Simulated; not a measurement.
InP: single-point calculation

System: InP (F-43m, 2 atoms in the cell).
Method: DFT PBE, scalar-relativistic, plane waves, PAW, no spin polarisation.

The structure derives from a Materials Project entry. It belongs to a series of runs on one base structure; here: band edges sought over the zone. Figures and captions count atoms from 1; the log counts them from 0 in places.

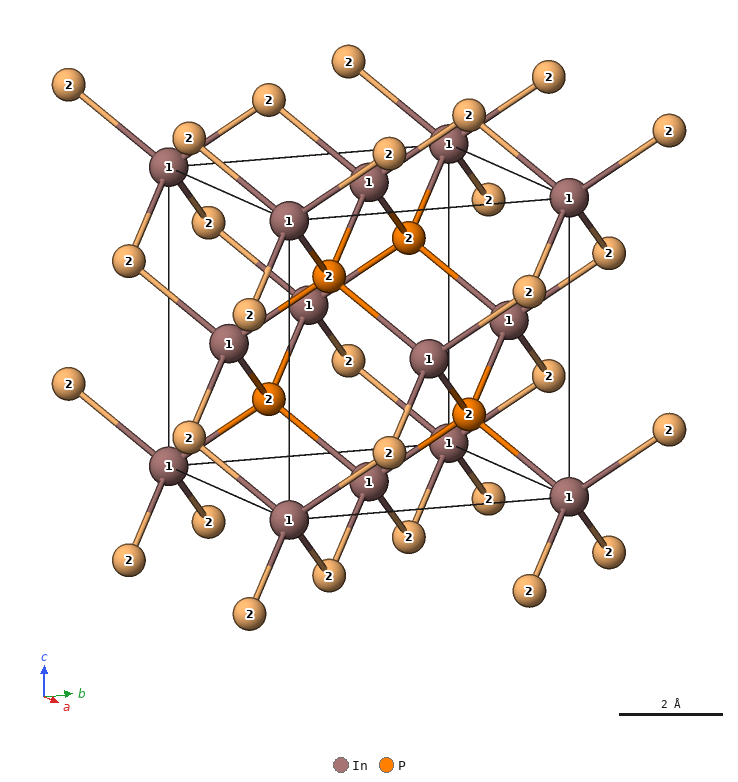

Figure 1. The input geometry (ball-and-stick view of the cell 4 times as large as that of the calculation, set on its symmetry axes, seen slightly off an axis; neighbours outside the cell are drawn fainter; atoms are numbered from 1 in the order of the input). Near neighbours in the crystal (not all of them lie inside the picture): In has 4 P at 2.58 Å; P has 4 In at 2.58 Å.

## Input file
```yaml
crystal:
  lattice:
    - [0.0, 2.9798940532, 2.9798940532]
    - [2.9798940532, 0.0, 2.9798940532]
    - [2.9798940532, 2.9798940532, 0.0]
  atoms:
    - { symbol: In, position: [0.0, 0.0, 0.0] }
    - { symbol: P, position: [0.75, 0.75, 0.75] }
basis:
  ecutwfc: 420
  xc_grid: 2
kpoints:
  mp_grid: { grid: [10, 10, 10] }
  band_path: { path: [VBM, CBM], npoints: 2 }
hamiltonian:
  xc: pbe
scf:
  occupations: { method: gaussian, width: 0.02 }
output:
  forces: true
  stress: true
  eigenvalues: true
```

Run on 8 threads of AMD EPYC (Zen 5), 32 GiB of memory available, shared host.

Launch command:
```bash
dft run input.yaml --threads 8 --pin off --max-ram 20480MiB --backend cpu --events-out ev --progress --plain --runs-dir out
```

## The program's output
```
Engine: dft, x86_64-unknown-linux-gnu
Pseudopotentials: kind: paw
Pseudopotential: In, paw, valence charge 13, recommended cutoff 420 eV (normal), In.paw
Pseudopotential: P, paw, valence charge 5, recommended cutoff 420 eV (normal), P.paw
Functional definition: PBE
  parameter kappa = 0.804
  parameter beta = 0.06672455060314922
  exchange = pbe_x(kappa = kappa, mu = beta*pi^2/3)
  correlation = pbe_c(beta = beta)
Crystal: 2 atoms, lattice volume = 52.922 Å³
Basis set: ecut = 420 eV, 1037 PW (Γ), exchange–correlation on 60×60×60 points (8 copies of the dense FFT grid, shifted against one another)
Bands: 13, of which v1, the nominal top of the filled ones, is band 9 counted from 1 (8 counted from 0)
Symmetry: 24 space group operations
Space group: F-43m (ITA 216), of the structure as read, at distance tolerance 3.8e-5 Å
k-points: 47 of 1000 (time reversal used)
Non-local potential: In, projectors of the file, l = 0: 2, l = 1: 2, l = 2: 2, l = 3: 2
Non-local potential: P, projectors of the file, l = 0: 2, l = 1: 2, l = 2: 2
PAW form: soft (Blöchl's): semilocal exchange-correlation on the pseudo side does not see the compensation charge
PAW one-centre angular grid: In, 590 points (default); XC on 64 Gauss nodes
PAW one-centre angular grid: P, 110 points (default); XC on 64 Gauss nodes
Initial density: superposition of atomic densities (neutral atoms: chi_scale 0, normalization atom), corrected by the library's trained network
Initial wavefunctions: pseudopotential atomic-orbital guess
Functional: x = pbe(κ = 0.804, μ = 0.2195149727645171), c = pbe(β = 0.06672455060314922)
SCF iter   1: F=—  HF=-6354.010581 eV  |F-HF|=—  |Δ(HF+E_count)|=         —  Δρ=1.96e-3  dr2=4.54e-3  ethr=1.77e-3  ⟨swp⟩=6.7  Hψ=4202  notcnv=0
preconditioner: auto → none  [insulator: Δε(μ)=0.426 eV  Ē_g=14.544 eV  σ=0.020 eV  W_gap=1.00  n_scr=14 (ndim 8)  ℏωp=21.7 eV  f_vac=0.030  D(μ)=0.00/eV (n_scr^D=0)  ε∞_Penn≈3.2]
SCF iter   2: F=—  HF=-6354.008451 eV  |F-HF|=—  |Δ(HF+E_count)|=   2.13e-3  Δρ=1.14e-3  dr2=7.22e-4  ethr=2.52e-5  ⟨swp⟩=3.0  Hψ=1747  notcnv=0
SCF iter   3: F=—  HF=-6354.008284 eV  |F-HF|=—  |Δ(HF+E_count)|=   1.67e-4  Δρ=3.45e-4  dr2=7.02e-5  ethr=4.01e-6  ⟨swp⟩=2.1  Hψ=1074  notcnv=0
SCF iter   4: F=—  HF=-6354.008339 eV  |F-HF|=—  |Δ(HF+E_count)|=   5.49e-5  Δρ=1.02e-4  dr2=4.67e-6  ethr=3.90e-7  ⟨swp⟩=3.0  Hψ=1199  notcnv=0
SCF iter   5: F=—  HF=-6354.008344 eV  |F-HF|=—  |Δ(HF+E_count)|=   5.41e-6  Δρ=7.27e-5  dr2=2.36e-6  ethr=2.59e-8  ⟨swp⟩=2.0  Hψ=1035  notcnv=0
SCF iter   6: F=-6354.008343 eV  HF=-6354.008343 eV  |F-HF|=6.45e-9  |Δ(HF+E_count)|=   6.64e-7  Δρ=7.87e-6  dr2=2.52e-8  ethr=5.56e-10  ⟨swp⟩=5.0  Hψ=3447  notcnv=0
SCF 1 converged in 6 iterations: F = -6354.008343 eV  dr2 = 2.52e-8
  greatest PAW one-centre occupation: 0.981 electrons in one spin orbital (limit 2), on the In atom at site 0 (counted from 0), in its partial waves of l = 2
NSCF: frozen V_eff on 16 k-points
NSCF: frozen V_eff on 16 k-points
NSCF: frozen V_eff on 14 k-points
NSCF: frozen V_eff on 2 k-points
NSCF: frozen V_eff on 2 k-points
NSCF: frozen V_eff on 2 k-points
NSCF: frozen V_eff on 2 k-points
NSCF: frozen V_eff on 2 k-points
NSCF: frozen V_eff on 2 k-points
NSCF: frozen V_eff on 3 k-points
SCF converged after 6 iterations
Free energy (F): -6354.008343 eV
Harris-Foulkes:  -6354.008343 eV  (|F-HF|=6.45e-9)
Internal energy: -6354.008343 eV  (E = F + TS)
E sigma→0 (E₀):  -6354.008343 eV
Fermi energy:    6.597092 eV
--- Per-component energies (eV) ---
  E_band       = -61.214637
  E_kinetic    = 312.189161
  E_local      = -1428.378250  (includes V_loc(G=0)·N_el)
  E_nonlocal   = 401.286475
  E_hartree    = 562.494283
  E_xc         = -275.998867
  E_vxc        = -159.060721  (∫ρ·V_xc dr)
  E_paw        = -4725.127073  (= ΣΔE_a)
  E_vpaw       = -312.244662  (= ΣTr[D̂ρ^β])
  E_aug_tail   = 0.000028  (compensation charges beyond the density's cutoff)
  E_ewald      = -1200.474101
  E_smearing   = -0.000000  (= −TS)
  E_closure    = 0.000000  (closes the sum)
  Σ components = -6354.008343   (vs F -6354.008343, Δ=0.00e0)
--- Forces (eV/Å), atoms counted from 1 ---
  atom   1  In    -0.00000000     0.00000000     0.00000000
  atom   2  P      0.00000000     0.00000000     0.00000000
  max |Σ_I F_I| component: 3.70e-17 eV/Å
--- Stress (GPa, compression-positive) ---
       -0.011365      -0.000000      -0.000000
        0.000000      -0.011365       0.000000
       -0.000000       0.000000      -0.011365
  P = ⅓ Tr σ = -0.0114 GPa (-0.114 kbar)
--- Band table (eV; the first three rows and the last of 47) ---
  k-point 0: bands = ["-7.7185", "-7.7185", "-7.7185", "-7.5898", "-7.5898", "-4.8095", "6.3757", "6.3757", "6.3757", "6.8175", "10.4630", "10.4630", "10.4630"]
  k-point 1: bands = ["-7.7283", "-7.7143", "-7.7143", "-7.5898", "-7.5898", "-4.7036", "5.1889", "6.2622", "6.2622", "7.6721", "10.5066", "10.6378", "10.6378"]
  k-point 2: bands = ["-7.7536", "-7.7043", "-7.7043", "-7.5888", "-7.5888", "-4.3997", "3.7319", "6.0024", "6.0024", "8.0481", "10.9931", "10.9931", "11.0554"]
  k-point 46: bands = ["-7.8483", "-7.6640", "-7.6370", "-7.6092", "-7.5746", "-2.5914", "0.9631", "3.6805", "3.7282", "10.1658", "10.2619", "12.3904", "12.9078"]
```

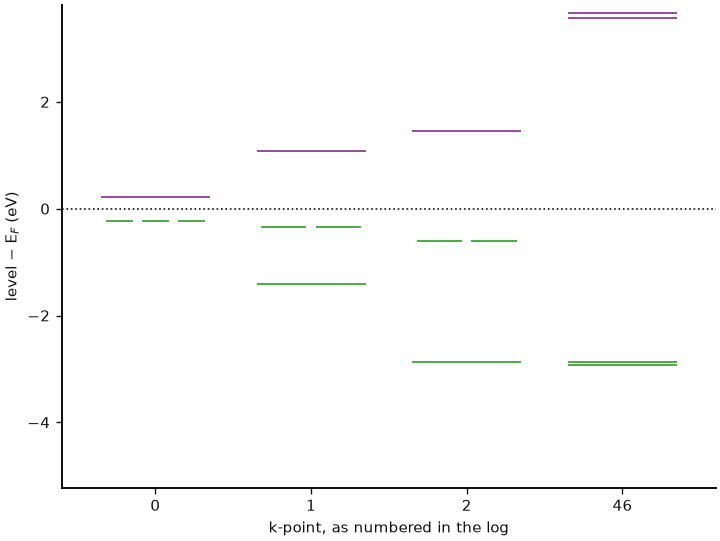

Figure 2. Kohn–Sham levels near the Fermi level (dotted) at the few k-points that the log prints; levels within 0.02 eV of each other stand side by side. Among these points the highest filled and lowest empty levels are 0.44 eV apart, which is the gap on the mesh.

## Summary

```tsv
quantity	value
outcome	converged
space group (tolerance 0.01 Å)	F-43m (216)
electrons treated	18
free energy	−6354.0083 eV
Fermi energy	6.597 eV
gap on the k-point mesh	0.44 eV
gap on the band path	0.44 eV
pressure	−0.01 GPa
largest force (length of the vector)	under 0.001 eV/Å
wall time	0.51 s (CPU time 2.4 s)
peak memory	0.47 GiB
```
